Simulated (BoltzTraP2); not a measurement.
# BaTe: the thermopower peaks and the band gap

BaTe (space group Pm3̄m, No. 221), a = 4.115 Å. Bands from the unnamed code with LDA, interpolated and summed by BoltzTraP2 with a constant relaxation time.

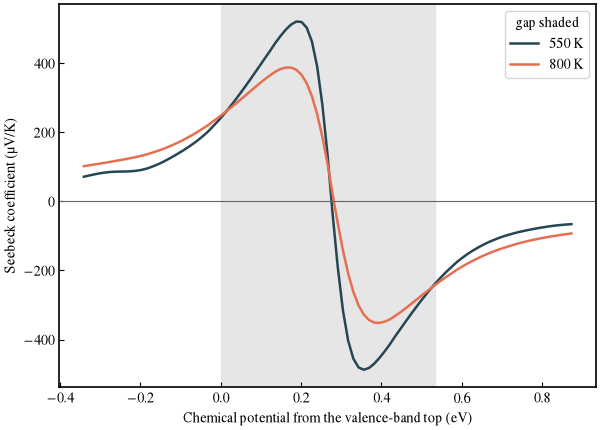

At 550 K S reaches 521 µV/K on the hole side of the gap and −488 µV/K on the electron side. It passes through zero at 0.28 eV, where the parts of holes and electrons cancel, close to the middle of the gap. The rule of Goldsmid and Sharp, E_g ≈ 2e|S|T at the largest |S|, gives 0.57 eV; the gap of these bands is 0.53 eV. LDA tends to make gaps too small, and the peaks with them. The bands have no spin–orbit coupling, which in a crystal with Te shifts and splits the band edges somewhat. This is not the usual form of BaTe, which has the space group Fm3̄m.

Unless a measurement is named, the values are calculated.

Measured cost of this study's runs, whether or not they are used above (LDA, BaTe, 2 atoms), all on 2 threads of Arm Neoverse V1, shared host:

| program | run | k-mesh | cutoff | dense mesh | wall time |
| --- | --- | --- | --- | --- | --- |
| unnamed code | cell relaxation | 10×10×10 | 420 eV | – | 7.8 s |
| unnamed code | SCF, dense-mesh levels and bands, from a saved state | 10×10×10 | 420 eV | 16×16×16 | 8.3 s |
| BoltzTraP2 | BoltzTraP2 interpolation and integration | – | – | 16×16×16 | 5.1 s |
